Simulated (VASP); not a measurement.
# NiO: cell size against the level of theory

How close do the usual functionals, with and without dispersion, come to the cell of NiO? The levels: LDA, PBEsol, PBE, r2SCAN, PBE + D3(BJ), r2SCAN + rVV10, SCAN and AM05. LASPH is on for some levels and off for others; the table marks which. The start is a cell from a database of measured crystal structures.

Method: LDA, spin-polarised from a ferromagnetic start (one magnetic atom a cell); plane waves and PAW (Ni, O), in the first sound run; inputs show where later runs differ, in VASP 6.6.1.

Experimental background.

For NiO, rock-salt (unstrained reference value), “Band gap bowing in NixMg1−xO” (2016, pmc:4977526) quotes earlier work: lattice constant a (cubic lattice constant, quoted from earlier experiment) 4.177 Å [literature experimental value used as input for Vegard's law in the calculations; sample …].

## (1) Set-up

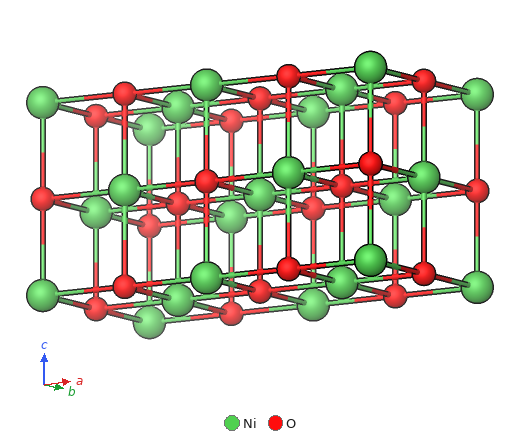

Start, viewed from a free direction; nickel green, oxygen red. 2×1×1 cells are drawn. This picture shows the conventional cell, with its axes. Some periodic images of atoms are drawn too.

Coordinates:

```cif
data_structure
_symmetry_space_group_name_H-M 'P 1'
_symmetry_Int_Tables_number 1
_cell_length_a 2.9499
_cell_length_b 2.9499
_cell_length_c 2.9499
_cell_angle_alpha 60.000
_cell_angle_beta 60.000
_cell_angle_gamma 60.000
_cell_volume 18.15
loop_
_atom_site_label
_atom_site_type_symbol
_atom_site_fract_x
_atom_site_fract_y
_atom_site_fract_z
_atom_site_occupancy
Ni1 Ni 0.00000 0.00000 0.00000 1
O2 O 0.50000 0.50000 0.50000 1
```

## (2) Relaxation with LDA

Properties are meant for the cell that this level of theory prefers, so cell and atoms are relaxed first (ISIF = 3) until forces and stress are small; EDIFFG sets the threshold. LDA, the lowest rung, knows the local density alone.

File INCAR:

```
SYSTEM = NiO
PREC = Accurate
ENCUT = 560
EDIFF = 1E-06
NELM = 100
ISMEAR = -1
SIGMA = 0.05
LREAL = .FALSE.
ALGO = Normal
GGA = CA
NBANDS = 15
ISPIN = 2
MAGMOM = 1 0
LMAXMIX = 4
LORBIT = 11
LWAVE = .FALSE.
LCHARG = .FALSE.
KPAR = 2
IBRION = 2
NSW = 60
ISIF = 3
EDIFFG = -0.01
```

File POSCAR:

```
NiO
1.0
    0.0000000000      2.0859016414      2.0859016414
    2.0859016414      0.0000000000      2.0859016414
    2.0859016414      2.0859016414      0.0000000000
Ni O
1 1
Direct
    0.0000000000      0.0000000000      0.0000000000
    0.5000000000      0.5000000000      0.5000000000
```

File KPOINTS:

```
Automatic mesh
0
Gamma
9 9 9
0 0 0
```

Potentials, in the order of the species: Ni and O (PBE family, release 64).

Command:

```console
$ mpirun -np 2 vasp_std
```

The log of the run:

```text
[banner, memory and clock lines left out]
running    2 mpi-ranks, on    1 nodes
 distrk:  each k-point on    1 cores,    2 groups
 distr:  one band on    1 cores,    1 groups

 POSCAR found type information on POSCAR NiO
 POSCAR found :  2 types and       2 ions
|                                                                             |
|               ----> ADVICE to this user running VASP <----                  |
|                                                                             |
|     You enforced a specific xc type in the INCAR file but a different       |
|     [... a line on the potential file left out ...]
|     I HOPE YOU KNOW WHAT YOU ARE DOING!                                     |
|                                                                             |

 LDA part: xc-table for (Slater(with rela. corr.)+CA(PZ))
 , standard interpolation
 POSCAR, INCAR and KPOINTS ok, starting setup
 FFT: planning ... GRIDC
 FFT: planning ... GRID_SOFT
 FFT: planning ... GRID
 WAVECAR not read
 entering main loop
       N       E                     dE             d eps       ncg     rms          rms(c)
DAV:   1     0.818586808511E+02    0.81859E+02   -0.79469E+03  2172   0.141E+03
DAV:   2    -0.107994382344E+02   -0.92658E+02   -0.80797E+02  2289   0.272E+02
DAV:   3    -0.155127771658E+02   -0.47133E+01   -0.45746E+01  2457   0.654E+01
DAV:   4    -0.155552330481E+02   -0.42456E-01   -0.42432E-01  2529   0.610E+00
DAV:   5    -0.155561553682E+02   -0.92232E-03   -0.92231E-03  2620   0.909E-01    0.137E+01
DAV:   6    -0.149618665834E+02    0.59429E+00   -0.14579E+01  2171   0.748E+01    0.165E+01
DAV:   7    -0.133967155010E+02    0.15652E+01   -0.61521E+00  2283   0.617E+01    0.517E+00
DAV:   8    -0.133293352120E+02    0.67380E-01   -0.38000E-01  2730   0.997E+00    0.203E+00
DAV:   9    -0.133260823350E+02    0.32529E-02   -0.20793E-02  2506   0.186E+00    0.720E-01
DAV:  10    -0.133246963685E+02    0.13860E-02   -0.34974E-03  2475   0.139E+00    0.392E-01
DAV:  11    -0.133250308276E+02   -0.33446E-03   -0.40535E-04  2419   0.196E-01    0.398E-01
DAV:  12    -0.133221591503E+02    0.28717E-02   -0.21415E-03  2478   0.838E-01    0.277E-01
DAV:  13    -0.133167456162E+02    0.54135E-02   -0.45935E-03  2323   0.134E+00    0.523E-01
DAV:  14    -0.133356260771E+02   -0.18880E-01   -0.57251E-02  2354   0.479E+00    0.362E-01
DAV:  15    -0.133368490442E+02   -0.12230E-02   -0.51670E-03  2778   0.110E+00    0.279E-01
DAV:  16    -0.133361228785E+02    0.72617E-03   -0.69329E-04  3085   0.522E-01    0.129E-01
DAV:  17    -0.133357477211E+02    0.37516E-03   -0.11218E-03  2425   0.584E-01    0.112E-01
DAV:  18    -0.133356427372E+02    0.10498E-03   -0.11597E-04  2673   0.160E-01    0.142E-01
DAV:  19    -0.133358133627E+02   -0.17063E-03   -0.79225E-05  2339   0.165E-01    0.960E-02
DAV:  20    -0.133359473205E+02   -0.13396E-03   -0.17016E-04  2437   0.239E-01    0.279E-02
DAV:  21    -0.133359623769E+02   -0.15056E-04   -0.20862E-05  2904   0.710E-02    0.104E-02
DAV:  22    -0.133359644077E+02   -0.20308E-05   -0.19972E-06  1489   0.245E-02    0.462E-03
DAV:  23    -0.133359647022E+02   -0.29457E-06   -0.37732E-07  1246   0.813E-03
   1 F= -.13335965E+02 E0= -.13328540E+02  d E =-.133360E+02  mag=     0.0020
 curvature:   0.00 expect dE= 0.000E+00 dE for cont linesearch  0.000E+00
 trial: gam= 0.00000 g(F)=  0.282E-62 g(S)=  0.354E+00 ort = 0.000E+00 (trialstep = 0.100E+01)
 search vector abs. value=  0.354E+00
 bond charge predicted
       N       E                     dE             d eps       ncg     rms          rms(c)
DAV:   1    -0.174205260000E+02   -0.40846E+01   -0.47911E+01  2296   0.112E+02    0.166E+01
DAV:   2    -0.141339408863E+02    0.32866E+01   -0.10767E+01  2212   0.732E+01    0.732E+00
DAV:   3    -0.136594903089E+02    0.47445E+00   -0.27493E+00  2451   0.431E+01    0.433E+00
DAV:   4    -0.134179348348E+02    0.24156E+00   -0.38192E-01  2942   0.128E+01    0.173E+00
DAV:   5    -0.133695830154E+02    0.48352E-01   -0.80374E-02  3120   0.502E+00    0.481E-01
DAV:   6    -0.133662475469E+02    0.33355E-02   -0.84948E-03  3020   0.160E+00    0.181E-01
DAV:   7    -0.133662944046E+02   -0.46858E-04   -0.10423E-03  2219   0.318E-01    0.706E-02
DAV:   8    -0.133662766933E+02    0.17711E-04   -0.87701E-05  2698   0.212E-01    0.228E-02
DAV:   9    -0.133662714406E+02    0.52527E-05   -0.71042E-06  2922   0.421E-02    0.108E-02
DAV:  10    -0.133662702084E+02    0.12322E-05   -0.25852E-06  2374   0.228E-02    0.278E-03
DAV:  11    -0.133662701782E+02    0.30235E-07   -0.37795E-07  1164   0.736E-03
   2 F= -.13366270E+02 E0= -.13361200E+02  d E =-.303055E-01  mag=     0.0000
[...]
3 F= -.13442281E+02 E0= -.13436331E+02  d E =-.106316E+00  mag=    -0.0000
[...]
4 F= -.13442277E+02 E0= -.13436357E+02  d E =-.106312E+00  mag=     0.0000
 curvature:  -0.22 expect dE=-0.108E-04 dE for cont linesearch -0.108E-04
 ZBRENT: accuracy reached
 trial: gam= 0.00000 g(F)=  0.815E-60 g(S)=  0.491E-04 ort =-0.417E-02 (trialstep = 0.915E+00)
 search vector abs. value=  0.491E-04
 bond charge predicted
       N       E                     dE             d eps       ncg     rms          rms(c)
DAV:   1    -0.134427197888E+02   -0.44275E-03   -0.55001E-03  2226   0.125E+00    0.161E-01
DAV:   2    -0.134423723506E+02    0.34744E-03   -0.12387E-03  2254   0.804E-01    0.843E-02
DAV:   3    -0.134423152277E+02    0.57123E-04   -0.28207E-04  2440   0.402E-01    0.485E-02
DAV:   4    -0.134422883310E+02    0.26897E-04   -0.49700E-05  2906   0.150E-01    0.192E-02
DAV:   5    -0.134422836968E+02    0.46342E-05   -0.66219E-06  3020   0.322E-02    0.357E-03
DAV:   6    -0.134422835429E+02    0.15386E-06   -0.34751E-07  1092   0.727E-03
   5 F= -.13442284E+02 E0= -.13436336E+02  d E =-.671844E-05  mag=    -0.0000
 trial-energy change:   -0.000007  1 .order   -0.000006   -0.000045    0.000033
 step:   0.5265(harm=  0.5265)  dis= 0.00000  next Energy=   -13.442290 (dE=-0.129E-04)
 reached required accuracy - stopping structural energy minimisation
```

Run time: 79 s. Hardware: 2 MPI ranks of AMD EPYC 7R43, shared host; peak memory 0.24 GiB.

The logs omit lines about the potential files and the build; timing stands in the text.

Parts of OUTCAR (step 2):

```text
ion  position               nearest neighbor table
   1  0.000  0.000  0.000-   2 2.09   2 2.09   2 2.09   2 2.09   2 2.09   2 2.09
   2  0.500  0.500  0.500-   1 2.09   1 2.09   1 2.09   1 2.09   1 2.09   1 2.09

  LATTYP: Found a face centered cubic cell.
 ALAT       =     4.1718032828

 Subroutine GETGRP returns: Found 48 space group operations
 (whereof 48 operations were pure point group operations)

The static configuration has the point symmetry O_h .

 Found     35 irreducible k-points:

   k-points           NKPTS =     35   k-points in BZ     NKDIM =     35   number of bands    NBANDS=     15

   dimension x,y,z NGX =    24 NGY =   24 NGZ =   24
   dimension x,y,z NGXF=    48 NGYF=   48 NGZF=   48

   ENCUT  =  560.0 eV  41.16 Ry    6.42 a.u.   5.69  5.69  5.69*2*pi/ulx,y,z

   NELECT =      16.0000    total number of electrons

 k-points in reciprocal lattice and weights: Automatic mesh
   0.00000000  0.00000000  0.00000000       0.001
   0.11111111  0.00000000  0.00000000       0.011
   0.22222222  0.00000000  0.00000000       0.011
   0.33333333  0.00000000  0.00000000       0.011
   0.44444444  0.00000000  0.00000000       0.011
   0.11111111  0.11111111  0.00000000       0.008
   0.22222222  0.11111111  0.00000000       0.033
   0.33333333  0.11111111  0.00000000       0.033
   0.44444444  0.11111111  0.00000000       0.033
[...]
-0.33333333  0.44444444  0.11111111       0.033
  -0.33333333  0.44444444  0.22222222       0.033

 average (electrostatic) potential at core
       1 -81.9001       2 -67.6177

 E-fermi :   8.8782

 spin component 1
 k-point     1 :       0.0000    0.0000    0.0000
  band No.  band energies     occupation
    ...
      5       6.7587      1.00000
      6       6.7587      1.00000
      7       6.7587      1.00000
      8       7.0216      1.00000
      9       7.0216      1.00000
     10      11.1493      0.00000
     11      26.9157      0.00000
     12      28.6394      0.00000
     13      28.6394      0.00000
     14      28.6394      0.00000
    ...

 k-point     2 :       0.1111    0.0000    0.0000
  band No.  band energies     occupation
    ...
      5       6.8892      1.00000
      6       6.8892      1.00000
      7       7.0501      1.00000
      8       7.7169      1.00000
      9       7.7169      1.00000
     10      11.9305      0.00000
     11      24.8365      0.00000
     12      28.1976      0.00000
     13      28.1976      0.00000
     14      29.6368      0.00000
    ...

 k-point     3 :       0.2222    0.0000    0.0000
  band No.  band energies     occupation
    ...
      5       7.1701      1.00000
      6       7.1701      1.00000
      7       7.4028      1.00000
      8       8.8125      0.78797
      9       8.8125      0.78797
     10      13.4246      0.00000
     11      22.1936      0.00000
     12      26.5366      0.00000
     13      26.5366      0.00000
     14      30.2834      0.00000
    ...

 k-point     4 :       0.3333    0.0000    0.0000
  band No.  band energies     occupation
    ...
      3       3.1544      1.00000
      4       3.1544      1.00000
      5       7.5030      1.00000
      6       7.5030      1.00000
      7       7.8067      1.00000
      8       9.7387      0.00000
      9       9.7387      0.00000
     10      14.5101      0.00000
     11      20.3845      0.00000
     12      24.7300      0.00000
    ...

 k-point     5 :       0.4444    0.0000    0.0000
  band No.  band energies     occupation
    ...
      3       2.7874      1.00000
      4       2.7874      1.00000
      5       7.7306      1.00000
      6       7.7306      1.00000
      7       8.1497      1.00000
      8      10.2763      0.00000
      9      10.2763      0.00000
     10      14.7020      0.00000
     11      19.8137      0.00000
     12      23.6542      0.00000
    ...

 k-point     6 :       0.1111    0.1111    0.0000
  band No.  band energies     occupation
    ...
      5       6.6117      1.00000
      6       7.0757      1.00000
      7       7.2723      1.00000
      8       7.2723      1.00000
      9       7.9655      1.00000
     10      12.2635      0.00000
     11      24.9728      0.00000
     12      27.5320      0.00000
     13      27.5320      0.00000
     14      28.7339      0.00000
    ...

  Total       -0.0192067     -0.0192067     -0.0192067     -0.0000000      0.0000000     -0.0000000
  in kB       -1.8575516     -1.8575516     -1.8575516     -0.0000000      0.0000000     -0.0000000
  external PRESSURE =      -1.8575516 kB  Pullay stress =       0.0000000 kB

  energy-cutoff  :      560.00
  volume of cell :       16.57
      direct lattice vectors                 reciprocal lattice vectors
    -0.000000000  2.023316811  2.023316811    -0.247118987  0.247118987  0.247118987
     2.023316811  0.000000000  2.023316811     0.247118987 -0.247118987  0.247118987
     2.023316811  2.023316811 -0.000000000     0.247118987  0.247118987 -0.247118987

 POSITION                                       TOTAL-FORCE (eV/Angst)
 -----------------------------------------------------------------------------------
     -0.00000      0.00000      0.00000         0.000000      0.000000      0.000000
      2.02332      2.02332      2.02332        -0.000000     -0.000000     -0.000000
 -----------------------------------------------------------------------------------
    total drift:                                0.000000     -0.000000     -0.000000

  FREE ENERGIE OF THE ION-ELECTRON SYSTEM (eV)
  ---------------------------------------------------
  free  energy   TOTEN  =       -13.4422835429 eV

  energy  without entropy=      -13.4303879617  energy(sigma->0) =      -13.43633575

 reached required accuracy - stopping structural energy minimisation

 total charge
# of ion       s       p       d       tot
------------------------------------------
    1        0.367   0.478   8.434   9.280
    2        1.555   3.389   0.000   4.944
--------------------------------------------------
tot          1.922   3.867   8.434  14.224

 magnetization (x)
# of ion       s       p       d       tot
------------------------------------------
    1       -0.000   0.000  -0.000  -0.000
    2        0.000   0.000   0.000   0.000
--------------------------------------------------
tot         -0.000   0.000  -0.000  -0.000

[... 1 further part left out ...]
```

CONTCAR:

```
NiO
   1.00000000000000
    -0.0000000000000000    2.0233168110881814    2.0233168110881814
     2.0233168110881814    0.0000000000000000    2.0233168110881814
     2.0233168110881814    2.0233168110881814   -0.0000000000000000
  Ni              O
     1     1
Direct
     0.0000000000000000    0.0000000000000000    0.0000000000000000
     0.5000000000000000    0.5000000000000000    0.5000000000000000
```

The moments of the start collapse, so the state is non-magnetic; other starts or orders were not tried. The k-mesh is coarse for a metal. The PAW data sets were made with PBE, though LDA sets exist; this is a small mismatch. After so large a change of volume the plane waves of the start cell no longer fit, so the final stress carries a basis-set error. Oxides and halides of Ni are often magnetic insulators, and a metal at this level, without U or exact exchange, may be an artefact. The run keeps the 48 symmetry operations of its start, so it cannot find a distortion of lower symmetry.

The steps of the relaxation:

| step | energy less that of the first step (eV) | largest force (eV/Å) | pressure (GPa) | volume (Å³) |
| --- | --- | --- | --- | --- |
| 1 | 0.0000 | 0.0000 | -19.51 | 18.15 |
| 2 | -0.0303 | 0.0000 | 22.63 | 15.40 |
| 3 | -0.1063 | 0.0000 | -0.22 | 16.57 |
| 4 | -0.1063 | 0.0000 | 0.25 | 16.54 |
| 5 | -0.1063 | 0.0000 | -0.19 | 16.57 |

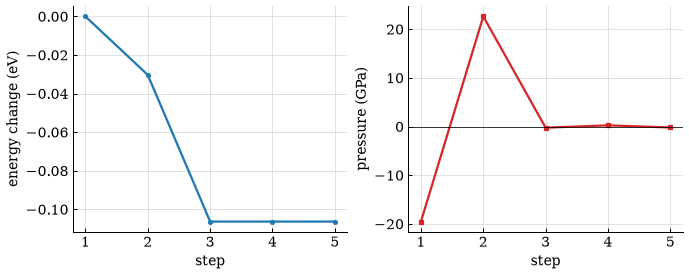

Energy and pressure along the relaxation.

| conventional cell, symmetrised | before | after | change |
| --- | --- | --- | --- |
| a (Å) | 4.172 | 4.047 | -3.0 % |
| b (Å) | 4.172 | 4.047 | -3.0 % |
| c (Å) | 4.172 | 4.047 | -3.0 % |
| volume (Å³/atom) | 9.08 | 8.28 | -8.7 % |

Final coordinates:

```xyz
2
Lattice="0.0000 2.0233 2.0233 2.0233 0.0000 2.0233 2.0233 2.0233 0.0000" Properties=species:S:1:pos:R:3 pbc="T T T"
Ni    0.0000    0.0000    0.0000
O     2.0233    2.0233    2.0233
```

This step gave:

```yaml
electrons: 16
bands: 15
irreducible_k_points: 35
symmetry_operations: 48
free_energy_toten: -13.44 eV
energy_at_zero_smearing: -13.44 eV
fermi_energy: 8.878 eV
pressure: -0.1858 GPa
metallic: yes
scf_cycles_over_all_ionic_steps: 54
```

The spin moment in the PAW sphere vanishes on all atoms.

It ends with forces that vanish by symmetry and a pressure of -0.19 GPa. The volume lies -8.7 % from that of the database's start, which holds the thermal and zero-point expansion of its experiment. LDA is known to overbind. The conventional cell has a = 4.047 Å. The moments are lost on the way, which shrinks a magnet's cell; a magnetic solution may have been missed.

(Part 1 of 4 ends here.)

[Lines on the potential files, build, host, timing and source positions are cut from VASP's logs without a mark.]

[Logs are printed without paths, hosts, clocks, repeated set-up lines and the standing remarks that a program may print on its own settings, such as how far it seeks lower states.]

[Hosts, paths, dates, database ids (printed as entryN), source tags and the programs' standing remarks are cut or masked in the printed files.]

[A measured line is paired with the nearest computed mode of its activity, which favours agreement.]

[In band tables of VASP the shares of atoms and orbitals are scaled to a sum of 1 inside the atoms' spheres.]
